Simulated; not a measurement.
**Tuning the hybrid under G0W0: GaN (F-43m)**

How do the start's gap and the G0W0 gap of GaN (F-43m) follow the exact-exchange fraction?

Program: an electronic-structure code. Level of theory: G0W0 on a series of starts, plane waves, PAW. Results are calculated unless marked as measured.

**What was measured.**

- Gap 3.23 eV: absorption onset (direct gap at Gamma) of unexcited film, from imaginary part of dielectric function; spectroscopic ellipsometry (steady-state reference of time-resolved measurement); 300 K; film on 3C-SiC/Si(001) (“Femtosecond pump-probe absorption edge spectroscopy of cubic GaN”, 2022, arxiv:2206.02223).

This is a report of a sequence of runs, with most program output left out.

### 1. The starting structure

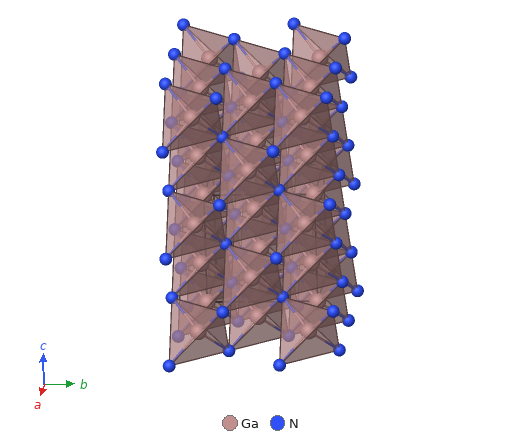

Start, viewed slightly off an axis; gallium pink, nitrogen blue. 2×1×2 cells are drawn. This picture shows the conventional cell, with its axes. Some periodic images of atoms are drawn too.

The cell and positions are those that the Materials Project relaxed with its own functionals (PBE, PBE+U or r2SCAN), kept fixed. This is not the form that GaN usually takes at ambient conditions.

### 2. Start PBE

Now the one-shot GW correction: screening in the RPA, then the self-energy of the levels asked for. This step takes PAW set soft_1 files.

This step: G0W0 on PBE, plane waves, PAW; PAW set soft_1.

Input file input.yaml:

```yaml
crystal:
  lattice:
    - [0.0, 2.2535006075, 2.2535006075]
    - [2.2535006075, 0.0, 2.2535006075]
    - [2.2535006075, 2.2535006075, 0.0]
  atoms:
    - { symbol: Ga, position: [0.0, 0.0, 0.0] }
    - { symbol: "N", position: [0.75, 0.75, 0.75] }
kpoints:
  mp_grid: { grid: [8, 8, 8] }
hamiltonian:
  xc: pbe
  pseudopotentials: { kind: paw, paw: { folder: soft_1 } }
scf:
  occupations: { method: fixed }
gw:
  n_empty_bands: 95
  ecut_chi: 150.0
  qp_bands: [v2, c2]
  qp_kpoints: band_edges
  screening: { model: contour_deformation }
```

Command:

```sh
dft run input.yaml --threads 4 --pin off --max-ram 138240MiB --backend cuda --events-out ev --progress --plain --runs-dir out --devices 1 --max-vram 26GiB
```

Elapsed: 18 s, on 1 × NVIDIA H100 80GB HBM3 (shared by 3 runs) with 4 threads of AMD EPYC 7R13 (Zen 3), shared host; peak memory 1.1 GiB.

Numbers from this step:

```
bands summed                                 : 104
RPA ε∞ on this mesh (eigenvalues)            : 5.951, 5.951, 5.951
plane waves in the screening matrix          : 113
q-points in the mesh                         : 512
G0W0 gap on the mesh                         : 2.842 eV
k of the valence top                         : 0, 0, 0
k of the conduction bottom                   : 0, 0, 0
starting gap on the mesh                     : 1.718 eV
Z at the valence top                         : 0.7691
Z at the conduction bottom                   : 0.8046
least direct G0W0 gap on the computed points : 2.842 eV
```

The gap on the mesh goes from 1.72 eV to 2.84 eV, a correction of +1.12 eV. Between the two edge states, bare exchange in place of the xc potential would open the gap by 7.67 eV, and correlation takes back 6.55 eV.

### 3. Start PBE with 10 % screened exact exchange

The share of exact exchange in the start is moved, to follow start and result together. These starts are built on PBE, whatever the semilocal base run was.

This step: G0W0 on PBE, screened, (fraction 0.1, omega 0.2078 1/A), plane waves, PAW; PAW set soft_1.

input.yaml, as its differences from that of step 2:

```diff
@@ -11,3 +11,6 @@
 hamiltonian:
-  xc: pbe
+  xc:
+    exchange: pbe
+    correlation: pbe
+    exx: { coeff: 0.1, omega: 0.2078 }
   pseudopotentials: { kind: paw, paw: { folder: soft_1 } }
```

Run time: 23 s. Hardware: 1 × NVIDIA H100 80GB HBM3 (shared by 3 runs) with 4 threads; peak memory 1.5 GiB.

Numbers from this step:

```
bands summed                                 : 104
RPA ε∞ on this mesh (eigenvalues)            : 5.242, 5.242, 5.242
plane waves in the screening matrix          : 113
q-points in the mesh                         : 512
G0W0 gap on the mesh                         : 3.086 eV
k of the valence top                         : 0, 0, 0
k of the conduction bottom                   : 0, 0, 0
starting gap on the mesh                     : 2.196 eV
Z at the valence top                         : 0.7831
Z at the conduction bottom                   : 0.8174
least direct G0W0 gap on the computed points : 3.086 eV
```

Against the run with 8×8×8 mesh, 95 empty bands, screening to 150 eV, PAW set soft_1 files on PBE, the gap moves by +0.24 eV, while the start moved by +0.48 eV.

### 4. Start PBE with 20 % screened exact exchange

This step: G0W0 on PBE, screened, (fraction 0.2, omega 0.2078 1/A), plane waves, PAW; PAW set soft_1.

input.yaml, as its differences from that of step 3:

```diff
@@ -14,3 +14,3 @@
     correlation: pbe
-    exx: { coeff: 0.1, omega: 0.2078 }
+    exx: { coeff: 0.2, omega: 0.2078 }
   pseudopotentials: { kind: paw, paw: { folder: soft_1 } }
```

The job ended after 21 s (1 × NVIDIA H100 80GB HBM3 (shared by 3 runs) with 4 threads; peak memory 1.5 GiB).

Numbers from this step:

```yaml
bands_summed: 104
rpa_eps_infinity_on_this_mesh_eigenvalues: 4.734, 4.734, 4.734
plane_waves_in_the_screening_matrix: 113
g0w0_gap_on_the_mesh: 3.320 eV
k_of_the_valence_top: 0, 0, 0
k_of_the_conduction_bottom: 0, 0, 0
starting_gap_on_the_mesh: 2.698 eV
least_direct_g0w0_gap_on_the_computed_points: 3.320 eV
```

Against the run with 8×8×8 mesh, 95 empty bands, screening to 150 eV, PAW set soft_1 files on PBE with 10 % screened exact exchange, the gap moves by +0.23 eV, while the start moved by +0.50 eV.

### 5. Start PBE with 60 % screened exact exchange

This step: G0W0 on PBE, screened, (fraction 0.6, omega 0.2078 1/A), plane waves, PAW; PAW set soft_1.

input.yaml, as its differences from that of step 4:

```diff
@@ -14,3 +14,3 @@
     correlation: pbe
-    exx: { coeff: 0.2, omega: 0.2078 }
+    exx: { coeff: 0.6, omega: 0.2078 }
   pseudopotentials: { kind: paw, paw: { folder: soft_1 } }
```

Run time: 20 s. Hardware: 1 × NVIDIA H100 80GB HBM3 (shared by 3 runs) with 4 threads; peak memory 1.5 GiB; 36 s of CPU time.

This step gave:

```yaml
bands_summed: 104
rpa_eps_infinity_on_this_mesh_eigenvalues: 3.535, 3.535, 3.535
plane_waves_in_the_screening_matrix: 113
g0w0_gap_on_the_mesh: 4.198 eV
k_of_the_valence_top: 0, 0, 0
k_of_the_conduction_bottom: 0, 0, 0
starting_gap_on_the_mesh: 4.894 eV
least_direct_g0w0_gap_on_the_computed_points: 4.198 eV
```

Against the run with 8×8×8 mesh, 95 empty bands, screening to 150 eV, PAW set soft_1 files on PBE with 20 % screened exact exchange, the gap moves by +0.88 eV, while the start moved by +2.20 eV.

### 6. Start PBE with 75 % screened exact exchange

This step: G0W0 on PBE, screened, (fraction 0.75, omega 0.2078 1/A), plane waves, PAW; PAW set soft_1.

input.yaml, as its differences from that of step 5:

```diff
@@ -14,3 +14,3 @@
     correlation: pbe
-    exx: { coeff: 0.6, omega: 0.2078 }
+    exx: { coeff: 0.75, omega: 0.2078 }
   pseudopotentials: { kind: paw, paw: { folder: soft_1 } }
```

The job ended after 27 s (1 × NVIDIA H100 80GB HBM3 (shared by 3 runs) with 4 threads; peak memory 1.4 GiB; 46 s of CPU time).

This step gave:

- bands summed: 104
- RPA ε∞ on this mesh (eigenvalues): 3.255, 3.255, 3.255
- plane waves in the screening matrix: 113
- G0W0 gap on the mesh: 4.505 eV
- k of the valence top: 0, 0, 0
- k of the conduction bottom: 0, 0, 0
- starting gap on the mesh: 5.779 eV
- least direct G0W0 gap on the computed points: 4.505 eV

Against the run with 8×8×8 mesh, 95 empty bands, screening to 150 eV, PAW set soft_1 files on PBE with 60 % screened exact exchange, the gap moves by +0.31 eV, while the start moved by +0.89 eV.

### 7. Start PBE with 90 % screened exact exchange

This step: G0W0 on PBE, screened, (fraction 0.9, omega 0.2078 1/A), plane waves, PAW; PAW set soft_1.

input.yaml, as its differences from that of step 6:

```diff
@@ -14,3 +14,3 @@
     correlation: pbe
-    exx: { coeff: 0.75, omega: 0.2078 }
+    exx: { coeff: 0.9, omega: 0.2078 }
   pseudopotentials: { kind: paw, paw: { folder: soft_1 } }
```

Run time: 28 s. Hardware: 1 × NVIDIA H100 80GB HBM3 (shared by 3 runs) with 4 threads; peak memory 1.4 GiB; 47 s of CPU time.

This step gave:

```yaml
bands_summed: 104
rpa_eps_infinity_on_this_mesh_eigenvalues: 3.027, 3.027, 3.027
plane_waves_in_the_screening_matrix: 113
g0w0_gap_on_the_mesh: 4.802 eV
k_of_the_valence_top: 0, 0, 0
k_of_the_conduction_bottom: 0, 0, 0
starting_gap_on_the_mesh: 6.690 eV
least_direct_g0w0_gap_on_the_computed_points: 4.802 eV
```

Against the run with 8×8×8 mesh, 95 empty bands, screening to 150 eV, PAW set soft_1 files on PBE with 75 % screened exact exchange, the gap moves by +0.30 eV, while the start moved by +0.91 eV.

### 8. The series

All with 8×8×8 mesh, 95 empty bands, screening to 150 eV, PAW set soft_1 files. The hybrids mix exact exchange into PBE, at short range alone; the row at zero is PBE. Times are wall times on 1 × NVIDIA H100 80GB HBM3 (shared by 3 runs) with 4 threads of AMD EPYC 7R13 (Zen 3), shared host, good to a factor of about two.

| exact-exchange fraction | starting gap (eV) | G0W0 gap (eV) | shift (eV) | mean RPA ε∞ | time |
| --- | --- | --- | --- | --- | --- |
| 0 | 1.72 | 2.84 | +1.12 | 5.95 | 18 s |
| 0.1 | 2.20 | 3.09 | +0.89 | 5.24 | 23 s |
| 0.2 | 2.70 | 3.32 | +0.62 | 4.73 | 21 s |
| 0.6 | 4.89 | 4.20 | −0.70 | 3.53 | 20 s |
| 0.75 | 5.78 | 4.51 | −1.27 | 3.26 | 27 s |
| 0.9 | 6.69 | 4.80 | −1.89 | 3.03 | 28 s |

The parts of the quasiparticle energy at the two band edges (eV; QP = start + Σx + Σc − Vxc):

| run | edge | start | Σx | Σc | Vxc | Z | QP |
| --- | --- | --- | --- | --- | --- | --- | --- |
| PBE | valence top | 9.64 | -23.84 | 2.95 | -20.27 | 0.77 | 9.02 |
| PBE | conduction bottom | 11.36 | -11.61 | -3.60 | -15.71 | 0.80 | 11.86 |
| PBE with 90 % screened exact exchange | valence top | 6.39 | -23.18 | 2.17 | -22.63 | 0.86 | 8.01 |
| PBE with 90 % screened exact exchange | conduction bottom | 13.08 | -9.56 | -3.45 | -12.74 | 0.88 | 12.81 |

For a hybrid start, Vxc holds its share of exact exchange.

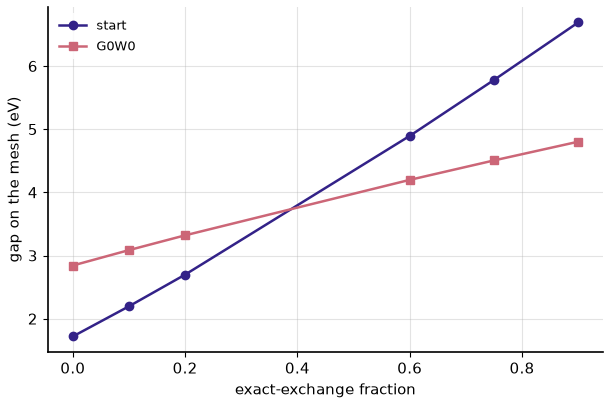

Starting and G0W0 gaps against the exact-exchange fraction.

### 9. Outcome

| Item | Value |
| --- | --- |
| PBE | start 1.72 eV, G0W0 2.84 eV |
| PBE with 10 % screened exact exchange | start 2.20 eV, G0W0 3.09 eV |
| PBE with 20 % screened exact exchange | start 2.70 eV, G0W0 3.32 eV |
| PBE with 60 % screened exact exchange | start 4.89 eV, G0W0 4.20 eV |
| PBE with 75 % screened exact exchange | start 5.78 eV, G0W0 4.51 eV |
| PBE with 90 % screened exact exchange | start 6.69 eV, G0W0 4.80 eV |
| known limits | not at the basis limit; no spin-orbit coupling |

In words: From 0 to 0.9 the starting gap changes by +4.97 eV and the G0W0 gap by +1.96 eV, while the mean ε∞ goes from 5.95 to 3.03. The correction changes sign near 0.39, where start and G0W0 agree at about 3.73 eV. Against experiment, by G0W0@PBE: the direct gap of 2.84 eV lies −0.39 eV from the measured 3.23 eV (exciton, 300 K, on 3C-SiC/Si(001), 2022). An exciton line or allowed optical edge lies below the quasiparticle gap by the binding energy; a forbidden edge can push the onset above it. The fundamental gap at the top of the series is 4.80 eV. These are gaps on a coarse mesh. The calculation has static nuclei and no excitons; a measured gap holds zero-point and thermal motion, which mostly lowers it. Against the values above the computed gap that would widen the miss. Too strong a screening could explain it: the start's gap is only 1.72 eV, and one shot does not repair that. Bands and cutoff are finite, so the gap is not at the basis limit. The miss can reach some tenths of an eV and take either sign; the mesh is an error of its own. The many-body steps are scalar-relativistic: spin-orbit coupling is not in them.

[Paths, hosts, dates, memory and timing lines, banners, echoed tables and standing remarks are left out of the program output.]

[Logs are printed without paths, hosts, clocks, repeated set-up lines and the standing remarks that a program may print on its own settings, such as how far it seeks lower states.]

[Runs of the session that timed out or met a known fault of the program may be left out.]

[Cells called generated may have been cut or substituted from an entry of the Crystallography Open Database or the Materials Project.]

[Hosts, paths, dates, database ids (printed as entryN), source tags and the programs' standing remarks are cut or masked in the printed files.]
